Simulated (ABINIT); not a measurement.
Two runs on PbIF (P4/nmm).

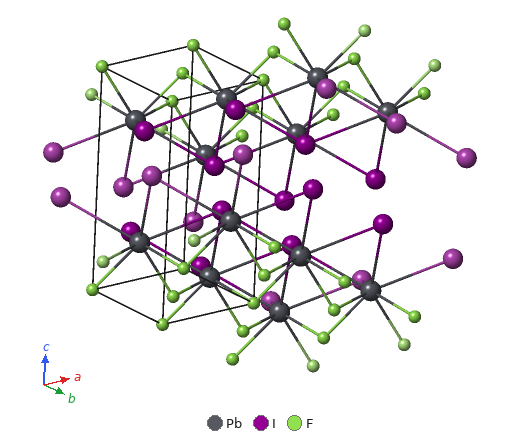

The structure (lead dark grey, iodine purple, fluorine green). 2×2×1 cells are drawn. Some periodic images of atoms are drawn too.

```
Pb I F
1.0
     4.23740    0.00000    0.00000
     0.00000    4.23740    0.00000
     0.00000    0.00000    8.80000
Pb I F
2 2 2
Direct
  0.50000 0.00000 0.16392
  0.00000 0.50000 0.83608
  0.50000 0.00000 0.66297
  0.00000 0.50000 0.33703
  0.00000 0.00000 0.00000
  0.50000 0.50000 0.00000
```

The cell and positions come from the Crystallography Open Database and are kept as given unless a step says otherwise. Spin-orbit coupling is left out unless a run names it.

The first (ABINIT, G0W0 on LDA, norm-conserving files, 2×2×1 mesh, 150 bands, screening to 106.1 eV, Godby-Needs plasmon pole) moved the gap on the mesh from 2.30 eV to 4.02 eV.

Q: What gap does the second give (ABINIT, evGW on LDA, norm-conserving files, 2×2×1 mesh, 150 bands, screening to 106.1 eV, Godby-Needs plasmon pole, carried to self-consistency)?

4.66 eV, that is +0.64 eV from the first. Updating W too weakens the screening and widens the gap further.

A denser mesh or path gives a starting gap of 1.56 eV: the GW mesh misses a band edge, so its gaps are not the fundamental one.

The 2×2×1 mesh is coarse for this cell, which bears on the long-range parts of exchange and screening.

Measured cost of this study's runs, whether or not they are used above (ABINIT, LDA, PbIF, 6 atoms, cutoff 36 Ha), on shared hosts:

| run | k-mesh | bands | screening cutoff | frequencies | hardware | runs | wall time |
| --- | --- | --- | --- | --- | --- | --- | --- |
| SCF | 4×4×2 | – | – | – | 8 MPI ranks of AMD EPYC 9B14 (Zen 4) | 1 | 48 s |
| states at fixed density | 2×2×1 | 164 | – | – | 3 MPI ranks × 2 threads of AMD EPYC 9B14 (Zen 4) | 1 | 60 s |
| screening | 2×2×1 | 150 | 3.9 Ha | plasmon pole | 8 MPI ranks of AMD EPYC 9B14 (Zen 4) | 1 | 24 s |
| G0W0 self-energy | 2×2×1 | 150 | 3.9 Ha | plasmon pole | 8 MPI ranks of AMD EPYC 9B14 (Zen 4) | 1 | 7.6 s |
| screening, one cycle | 2×2×1 | 150 | 3.9 Ha | plasmon pole | 8 MPI ranks of AMD EPYC 9B14 (Zen 4) | 6 | 7.5 to 19 s each |
| evGW self-energy, one cycle | 2×2×1 | 150 | 3.9 Ha | plasmon pole | 8 MPI ranks of AMD EPYC 9B14 (Zen 4) | 3 | 40 s each |

Each time is that of one step. Some steps read the files of earlier runs, which need not all be listed here.

[Paths, hosts, dates, memory and timing lines, banners, echoed tables and standing remarks are left out of the program output.]

[Logs are printed without paths, hosts, clocks, repeated set-up lines and the standing remarks that a program may print on its own settings, such as how far it seeks lower states.]

[Runs of the session that timed out or met a known fault of the program may be left out.]

[Hosts, paths, dates, database ids (printed as entryN), source tags and the programs' standing remarks are cut or masked in the printed files.]

[G0W0 gaps are taken among the corrected bands and points alone; a level outside them can change the order at an edge.]

[Where the unnamed code stands beside ABINIT at settings called matched, ABINIT's density can come from a denser mesh and the files from another edition; pairs whose starting gaps differed by over 0.03 eV were left out, so agreement reads better than it is.]
